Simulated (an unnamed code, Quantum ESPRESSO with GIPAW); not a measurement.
# 11B assignment in Sr2B5H3O11

The values are calculated: DFT, PBE, plane-wave PAW (pslibrary 1.0.0 recipes), scalar-relativistic, GIPAW shieldings (Quantum ESPRESSO with GIPAW, a patched development version); field gradients by the unnamed code. Shieldings are without the macroscopic shape term, which is common to all sites.

```
CELL_PARAMETERS angstrom
5.11710 -4.01200 0.00000
5.11710 4.01200 0.00000
-3.92358 0.00000 5.04332
ATOMIC_POSITIONS crystal
Sr 0.76696 0.82755 0.08632
Sr 0.17245 0.23304 0.91368
O 0.61633 0.67150 0.58365
O 0.32850 0.38367 0.41635
O 0.62087 0.27024 0.26170
O 0.72976 0.37913 0.73830
O 0.17677 0.68804 0.10442
O 0.31196 0.82323 0.89558
O 0.83089 0.16911 0.00000
O 0.83292 0.57283 0.32723
O 0.42717 0.16708 0.67277
O 0.75016 0.96338 0.54756
O 0.03662 0.24984 0.45244
B 0.73358 0.73429 0.49263
B 0.26571 0.26642 0.50737
B 0.58258 0.41742 0.50000
B 0.82500 0.32123 0.25478
B 0.67877 0.17500 0.74522
H 0.29535 0.73800 0.28816
H 0.26200 0.70465 0.71184
H 0.24331 0.75669 0.00000
```

The cell is an entry of the Crystallography Open Database; it need not be the form that is stable at ambient conditions. The coordinates shown are those after relaxation (atoms relaxed).

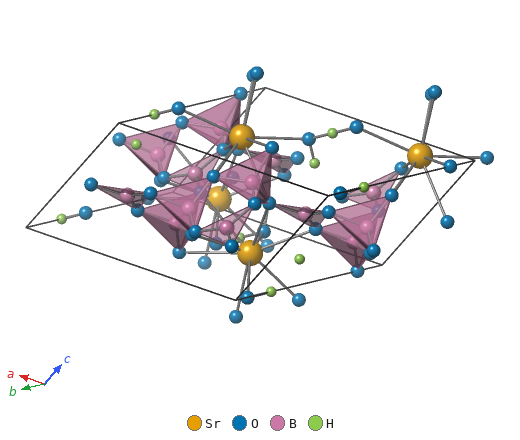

The structure (strontium orange, oxygen blue, boron pink, hydrogen green). Bonds to atoms that aren't drawn are left out. Some periodic images of atoms are drawn too.

The B sites:

```tsv
site	atom no.	atoms in cell	site symmetry	surroundings	bonds (Å)
B(1)	14	2	1	BO3	1.37 to 1.38
B(2)	16	1	2	BO4	1.46 to 1.51
B(3)	17	2	1	BO4	1.45 to 1.51
```

The lines to be assigned:

```tsv
line	σ_iso (ppm)	relative area	span (ppm)	skew	|C_Q| (MHz)	η_Q
A	84.7	2	9.3	0.00	0.38	0.95
B	83.0	1	10.7	-0.49	0.57	0.32
C	67.4	2	6.2	-0.03	2.36	0.13
```

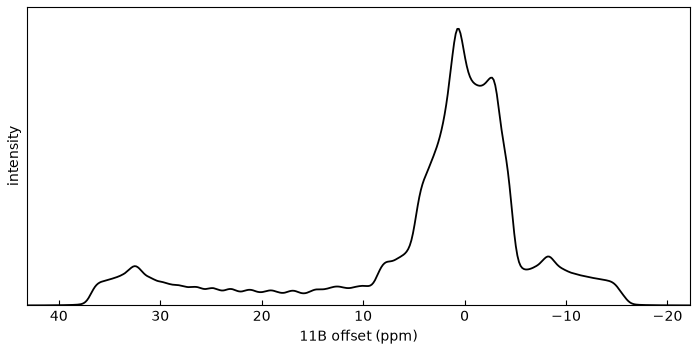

Simulated spectrum: 11B static powder, 9.4 T (128.4 MHz), central transition to second order, lines broadened by 1.1 ppm; the axis counts ppm from the isotropic position of the most shielded site, as −Δσ; rigid lattice, with dipolar and J couplings and satellite transitions left out. Most prominent maxima (ppm: height): 0.6: 1.00.

Q: Assign the lines to the sites.

A: A is B(3) (BO4); B is B(2) (BO4); C is B(1) (BO3). The areas settle B, whose multiplicities are unique. Shielding rises with the number of neighbours over these sites, the usual order. The largest C_Q goes with B(1), which has the shortest bond.

Measured cost of this study's runs, whether or not they are used above (PBE, Sr2B5H3O11, 21 atoms), on shared hosts:

| program | run | k-mesh | cutoff | hardware | runs | wall time |
| --- | --- | --- | --- | --- | --- | --- |
| unnamed code | SCF and fields at the nuclei | 3×3×4 | 420 eV | 4 threads of Arm Neoverse V2 | 1 | 3.4 s |

Each time is that of one step. Some steps read the files of earlier runs, which need not all be listed here.

[Banner, clock, file and message-heading lines were taken out of the pw.x and gipaw.x logs.]

[Logs are printed without paths, hosts, clocks, repeated set-up lines and the standing remarks that a program may print on its own settings, such as how far it seeks lower states.]

[Hosts, paths, dates, database ids (printed as entryN), source tags and the programs' standing remarks are cut or masked in the printed files.]

[This study's Quantum ESPRESSO runs used a patched development version (8.0dev).]
